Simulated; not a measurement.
# Atoms in TeO₂

TeO₂, tetragonal, space group P4₁2₁2 (No. 92), with a = 4.742 Å and c = 7.372 Å. This is the relaxed structure, by LDA.

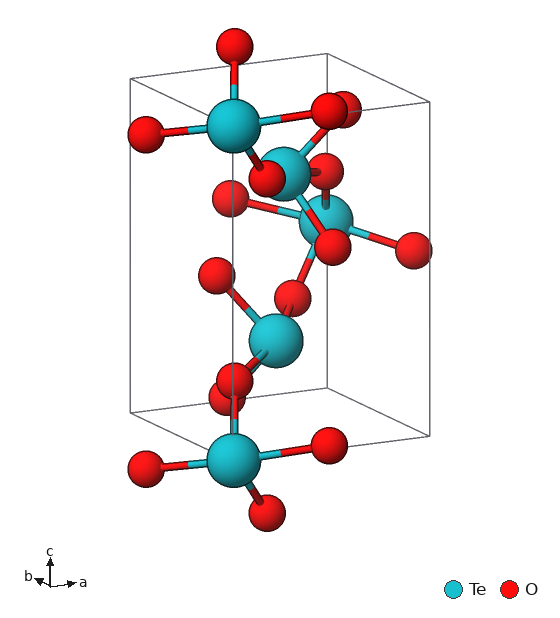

The frame is the conventional cell. Atoms beyond the cell are drawn where they complete the neighbours of those inside.

**How many O atoms surround each Te, and how far away?** Four O, two at 1.91 Å and two at 2.11 Å.

**And seen from O: to which atoms is it bound?** To two Te.

**Which formula do these two numbers give?** Each Te has 4 bonds to O and each O has 2 to Te, so there are 4/2 = 2 O for each Te: TeO₂.

The relaxed cell's volume is 5.8 % smaller than the measured one.

Run time: 66 s on 4 threads of Arm Neoverse V2, shared host (cell relaxation, LDA, TeO2, 12 atoms, k-mesh 6×6×4, cutoff 420 eV).
